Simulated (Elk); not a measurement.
## Optical spectrum of BAs, level by level

Settings are changed, step by step, from a base run on BAs.

Method: DFT, PBE, all-electron APW+lo, Dirac cores, scalar-relativistic bands, independent-particle optical response without local fields, in Elk 11.2.3 (patched build).

### 1. Starting point

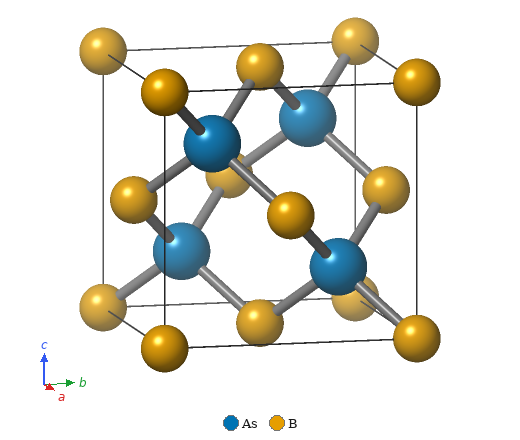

The cell as given, slightly off an axis (arsenic blue, boron orange). This picture shows the conventional cell, with its axes. Bonds to atoms that aren't drawn are left out. Some periodic images of atoms are drawn too.

### 2. Ground state

The self-consistent density comes first; it also tells whether there is a gap, which decides the occupations and the need for a Drude term.

This step: DFT, PBE, all-electron APW+lo, Dirac cores, scalar-relativistic bands, ground state (Elk 11.2.3 (patched build)).

elk.in reads:

```
tasks
  0
  120

xctype
  20

nempty
  14

lorbcnd
  .true.

rgkmax
  7.0

swidth
  0.0018375

maxscl
  100

epsengy
  1e-05

sppath
  './'

avec
  0.000000000000 4.513610848669 4.513610848669
  4.513610848669 0.000000000000 4.513610848669
  4.513610848669 4.513610848669 0.000000000000

atoms
  2
  'As.in'
  1
  0.750000000000 0.750000000000 0.750000000000   0.000 0.000 0.000
  'B.in'
  1
  0.000000000000 0.000000000000 0.000000000000   0.000 0.000 0.000

ngridk
  12 12 12
```

Command:

```sh
$ OMP_NUM_THREADS=4 elk
```

Numbers of over 12 decimals in the logs are rounded to 6 here.

Output:

```text
┌─────────────────────────┐
│ Elk code version 11.2.3 │
└─────────────────────────┘

All units are atomic (Hartree, Bohr, etc.)

┌─────────────────────────────────────────────────┐
│ Ground-state run starting from atomic densities │
└─────────────────────────────────────────────────┘

Lattice vectors :
   0.000000000       4.513610849       4.513610849
   4.513610849       0.000000000       4.513610849
   4.513610849       4.513610849       0.000000000

Reciprocal lattice vectors :
 -0.6960264761      0.6960264761      0.6960264761
[...]
species : 1 (As)
   atom 1                    :    31.14782461     (  0.4734187921E-03)
  species : 2 (B)
   atom 1                    :    3.624722898     (  0.1879674291E-03)
 total in muffin-tins        :    34.77254751
 total calculated charge     :    37.99967049
 total charge                :    38.00000000
 error                       :   0.3295094009E-03

┌──────────────────────────────┐
│ Self-consistent loop stopped │
└──────────────────────────────┘

Warning : core states of species 1 leak from the muffin-tin :   0.4734187921E-03

Warning : core states of species 2 leak from the muffin-tin :   0.1879674291E-03

Wrote STATE.OUT
[key lines of the parts left out:]
total energy                :     -2285.9474260258
```

Elapsed: 23 s, on 4 threads of Arm Neoverse V1, shared host; peak memory 0.09 GiB; 83 s of CPU time.

Read-outs, printed or worked out from the files:

- total energy: -2286 Ha
- Fermi energy: 8.502 eV
- DOS at the Fermi level: 1.46e-6 states/eV/cell
- gap on the k-mesh: 1.196 eV
- direct gap on the mesh: 3.281 eV

There is a gap, 1.20 eV on this mesh (points off the mesh can give less), so no carriers' term is needed.

### 3. Independent particles

With the density converged, the vertical transitions are summed over the zone.

This step: DFT, PBE, all-electron APW+lo, Dirac cores, scalar-relativistic bands, independent-particle optical response without local fields (Elk 11.2.3 (patched build)).

Edit elk.in of step 2 so:

```diff
@@ -1,4 +1,6 @@
 tasks
-  0
-  120
+  121
+
+optcomp
+  1 1
 
@@ -17,9 +19,7 @@
 swidth
-  0.0018375
+  0.0036749
 
-maxscl
-  100
-
-epsengy
-  1e-05
+wplot
+  400 100 0
+  0.0 0.80849
```

Command:

```sh
$ OMP_NUM_THREADS=4 elk
```

Output:

```text
┌─────────────────────────────────┐
│ Elk code version 11.2.3 started │
└─────────────────────────────────┘

Info(readinput): the functional depends on the density's gradient
 muffin-tin radial points multiplied by    2.00000
 (not where nrmtscf is given)

┌────────────────────┐
│ Current task : 121 │
└────────────────────┘
Info(checkmt): changed muffin-tin radius of species 1 (As) from   2.4000 to   2.2051
Info(checkmt): changed muffin-tin radius of species 2 (B) from   1.8000 to   1.6538

Info(findsymcrys): atomic basis shift (lattice) :
  0.2500000000      0.2500000000      0.2500000000
See GEOMETRY.OUT for new atomic positions

Info(dielectric):
 dielectric tensor written to EPSILON_ij.OUT
 optical conductivity written to SIGMA_ij.OUT
 for components
  i = 1, j = 1

┌──────────────────┐
│ Elk code stopped │
└──────────────────┘
```

It took 2.3 s on 4 threads; peak memory 0.04 GiB.

This step gave:

| Quantity | Value |
| --- | --- |
| electronic dielectric constant ε∞, mean over x, y and z (by symmetry where fewer were run) | 10.07 |
| main peak of Im epsilon, first axis | 5.547 eV |

The Im ε, E ∥ x has structure finer than the step of the table below, so its rows give means over 1 eV, whole bins alone (the curve runs from 0 to 21.9 eV). Peaks (eV: height): 5.6: 42.7, 6.5: 27.2.

Values under the direct gap are tails of Lorentzian lines. Im ε, E ∥ x against photon energy; means over each step:

| photon energy (eV) | Im ε, E ∥ x |
| --- | --- |
| 1 | 0.0696 |
| 2 | 0.195 |
| 3 | 1.15 |
| 4 | 9.30 |
| 5 | 19.6 |
| 6 | 21.0 |
| 7 | 13.2 |
| 8 | 5.02 |
| 9 | 4.42 |
| 10 | 2.31 |
| 11 | 1.63 |
| 12 | 1.56 |
| 13 | 1.07 |
| 14 | 0.993 |
| 15 | 0.714 |
| 16 | 0.563 |
| 17 | 0.502 |
| 18 | 0.422 |
| 19 | 0.404 |
| 20 | 0.278 |
| 21 | 0.221 |

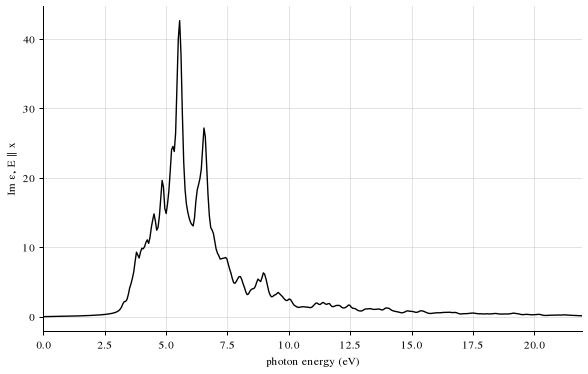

Im ε, E ∥ x against photon energy.

### 4. RPA with local fields

The induced potential is part of this response.

This step: DFT, PBE, all-electron APW+lo, Dirac cores, scalar-relativistic bands, RPA, optical limit (Elk 11.2.3 (patched build)).

Edit elk.in of step 3 so:

```diff
@@ -1,3 +1,9 @@
 tasks
-  121
+  320
+
+fxctype
+  1
+
+gmaxrf
+  2.2
```

Command:

```sh
$ OMP_NUM_THREADS=4 elk
```

Output:

```text
┌─────────────────────────────────┐
│ Elk code version 11.2.3 started │
└─────────────────────────────────┘

Info(readinput): the functional depends on the density's gradient
 muffin-tin radial points multiplied by    2.00000
 (not where nrmtscf is given)

┌────────────────────┐
│ Current task : 320 │
└────────────────────┘
Info(checkmt): changed muffin-tin radius of species 1 (As) from   2.4000 to   2.2051
Info(checkmt): changed muffin-tin radius of species 2 (B) from   1.8000 to   1.6538

Info(findsymcrys): atomic basis shift (lattice) :
  0.2500000000      0.2500000000      0.2500000000
See GEOMETRY.OUT for new atomic positions

Info(tddftlr):
 Dielectric tensor written to EPSILON_TDDFT_ij.OUT
 Inverse written to EPSINV_TDDFT_ij.OUT
 Macroscopic part written to EPSM_TDDFT_ij.OUT
 for components
  i = 1, j = 1

 Faraday angle parameters Δδ and Δβ written to FARADAY.OUT
 MOKE Kerr angle written to KERR_TDDFT.OUT
 Magnetic linear dichroism (MLD) spectrum written to MLD.OUT

 Note that the q-vector is zero and therefore the head of the
 tensor is a 3 × 3 matrix and the wings are 3 × ngrf matrices

┌──────────────────┐
│ Elk code stopped │
└──────────────────┘
```

It took 2.3 min on 4 threads; peak memory 0.05 GiB; 9 min of CPU time.

Numbers from this step:

```
electronic dielectric constant ε∞, mean over x, y and z (by symmetry where fewer were run) : 9.428
main peak of Im epsilon, first axis                                                        : 5.568 eV
```

The runs together. Im ε against photon energy; read off at these points:

| photon energy (eV) | base run | RPA with local fields |
| --- | --- | --- |
| 0.0 | 0 | - |
| 1.0 | 0.0678 | 0.0620 |
| 2.0 | 0.185 | 0.169 |
| 3.0 | 0.708 | 0.647 |
| 4.0 | 9.71 | 8.86 |
| 4.8 | 17.8 | 15.4 |
| 5.0 | 14.9 | 13.1 |
| 5.6 | 38.6 | 37.2 |
| 6.0 | 13.6 | 12.9 |
| 6.5 | 24.8 | 21.4 |
| 6.6 | 25.9 | 25.5 |
| 7.0 | 10.6 | 11.2 |
| 8.0 | 5.77 | 5.61 |
| 9.0 | 6.16 | 6.21 |
| 10.0 | 2.50 | 2.63 |
| 11.0 | 1.56 | 1.43 |
| 12.0 | 1.63 | 1.66 |
| 13.0 | 0.868 | 0.828 |
| 14.0 | 1.25 | 1.23 |
| 15.0 | 0.761 | 0.755 |
| 16.0 | 0.552 | 0.555 |
| 17.0 | 0.391 | 0.419 |
| 18.0 | 0.395 | 0.400 |
| 19.0 | 0.406 | 0.410 |
| 20.0 | 0.277 | 0.362 |
| 21.0 | 0.224 | 0.276 |

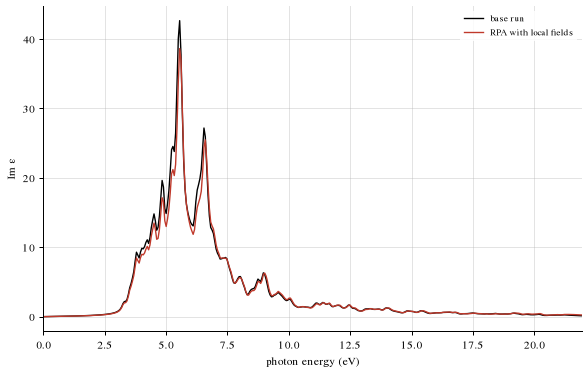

Im ε, plotted against photon energy.

ε∞ goes from 10.1 to 9.43 and the main peak goes from 5.55 to 5.57 eV, at 6.5 times the base run's time with the bands' step included (this step alone took 2.3 min, against 2.3 s).

### 5. ALDA kernel

ALDA on top of RPA lets exchange and correlation respond too.

This step: DFT, PBE, all-electron APW+lo, Dirac cores, scalar-relativistic bands, linear-response TDDFT with the ALDA kernel, optical limit (Elk 11.2.3 (patched build)).

Edit elk.in of step 4 so:

```diff
@@ -4,3 +4,3 @@
 fxctype
-  1
+  3
```

Command:

```sh
$ OMP_NUM_THREADS=4 elk
```

Output:

```text
┌─────────────────────────────────┐
│ Elk code version 11.2.3 started │
└─────────────────────────────────┘

Info(readinput): the functional depends on the density's gradient
 muffin-tin radial points multiplied by    2.00000
 (not where nrmtscf is given)

┌────────────────────┐
│ Current task : 320 │
└────────────────────┘
Info(checkmt): changed muffin-tin radius of species 1 (As) from   2.4000 to   2.2051
Info(checkmt): changed muffin-tin radius of species 2 (B) from   1.8000 to   1.6538

Info(findsymcrys): atomic basis shift (lattice) :
  0.2500000000      0.2500000000      0.2500000000
See GEOMETRY.OUT for new atomic positions

Info(tddftlr):
 Dielectric tensor written to EPSILON_TDDFT_ij.OUT
 Inverse written to EPSINV_TDDFT_ij.OUT
 Macroscopic part written to EPSM_TDDFT_ij.OUT
 for components
  i = 1, j = 1

 Faraday angle parameters Δδ and Δβ written to FARADAY.OUT
 MOKE Kerr angle written to KERR_TDDFT.OUT
 Magnetic linear dichroism (MLD) spectrum written to MLD.OUT

 Note that the q-vector is zero and therefore the head of the
 tensor is a 3 × 3 matrix and the wings are 3 × ngrf matrices

┌──────────────────┐
│ Elk code stopped │
└──────────────────┘
```

Run time: 2.3 min. Hardware: 4 threads; peak memory 0.05 GiB; 9 min of CPU time.

Read-outs, printed or worked out from the files:

| Quantity | Value |
| --- | --- |
| electronic dielectric constant ε∞, mean over x, y and z (by symmetry where fewer were run) | 9.961 |
| main peak of Im epsilon, first axis | 5.541 eV |

The Im ε has structure finer than the step of the table below, so its rows give means over 2 eV, whole bins alone (the curve runs from 0.0550 to 21.9 eV). Peaks (eV: height): RPA with local fields 5.6: 38.6, 6.6: 25.5; ALDA kernel 5.6: 42.1, 6.5: 25.1.

The runs together. Im ε against photon energy; means over each step:

| photon energy (eV) | RPA with local fields | ALDA kernel |
| --- | --- | --- |
| 2 | 0.215 | 0.237 |
| 4 | 8.07 | 9.21 |
| 6 | 19.2 | 20.4 |
| 8 | 5.91 | 5.63 |
| 10 | 2.58 | 2.36 |
| 12 | 1.52 | 1.44 |
| 14 | 0.937 | 0.898 |
| 16 | 0.623 | 0.588 |
| 18 | 0.409 | 0.393 |
| 20 | 0.360 | 0.334 |

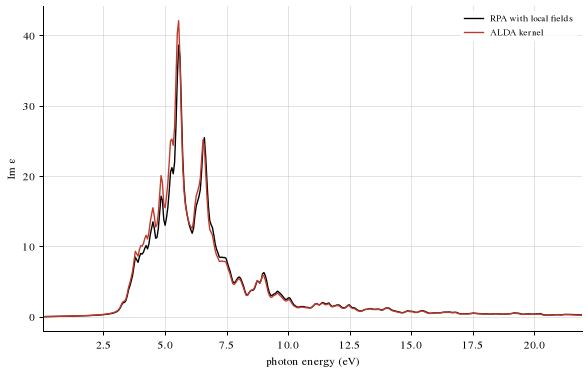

Im ε against photon energy.

Against “RPA with local fields”: ε∞ goes from 9.43 to 9.96 and the main peak goes from 5.57 to 5.54 eV, at about the same cost with the bands' step included (this step alone took 2.3 min, against 2.3 min).

### 6. Cost and result

Times include the step that made the bands; memory is that of the last step alone.

Times are for 4 threads of Arm Neoverse V1, shared host. The series side by side:

| no. | run | electronic dielectric constant ε∞, mean over x, y and z (by symmetry where fewer were run) | main peak of Im epsilon, first axis (eV) | time | memory (GiB) |
| --- | --- | --- | --- | --- | --- |
| 1 | independent particles | 10.07 | 5.547 | 25 s | 0.04 |
| 2 | RPA with local fields | 9.428 | 5.568 | 2.7 min | 0.05 |
| 3 | ALDA kernel | 9.961 | 5.541 | 2.7 min | 0.05 |

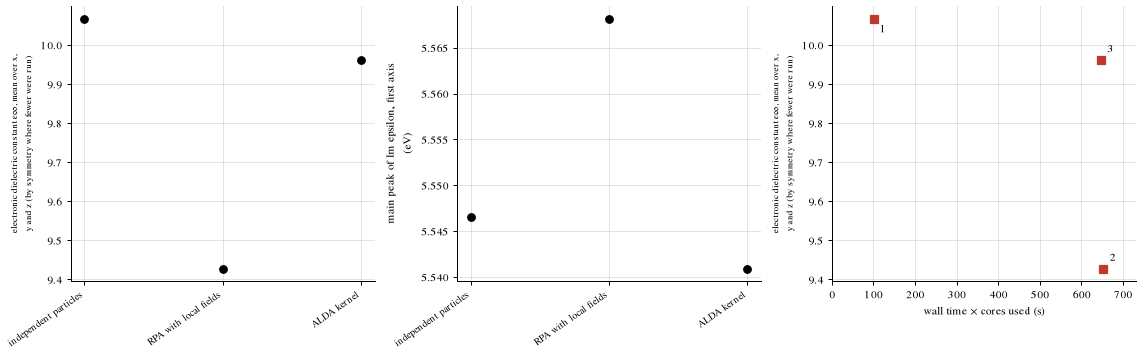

The series as plots; the last panel sets the first result against cost, with the runs numbered as in the table.

### 7. Summary of results

```json
{"electronic dielectric constant ε∞, mean over x, y and z (by symmetry where fewer were run) (independent particles)": "10.1", "main peak of Im epsilon, first axis": "5.55 eV"}
```

What this shows: ε∞ moves most in “RPA with local fields” (-6 %) and “ALDA kernel, local fields included” (-1 %). On the mesh the gap is 1.20 eV and the least direct gap 3.28 eV, so on this mesh the band edges lie at different points. Across the runs of step 6 the electronic dielectric constant ε∞, mean over x, y and z (by symmetry where fewer were run) runs from 9.43 (RPA with local fields) to 10.1 (independent particles), while the wall time spans a factor of 6.5. In the base spectrum excitons and phonon-assisted transitions are missing, and so are local fields; PBE gaps are as a rule too small, which pulls the onset down and ε∞ up. The sum runs over mesh points, so small or evenly spaced maxima can still be ripples of the mesh.

[Machine, clock and banner lines and Python warnings are left out of the logs.]

[Logs are printed without paths, hosts, clocks, repeated set-up lines and the standing remarks that a program may print on its own settings, such as how far it seeks lower states.]

[Hosts, paths, dates, database ids (printed as entryN), source tags and the programs' standing remarks are cut or masked in the printed files.]
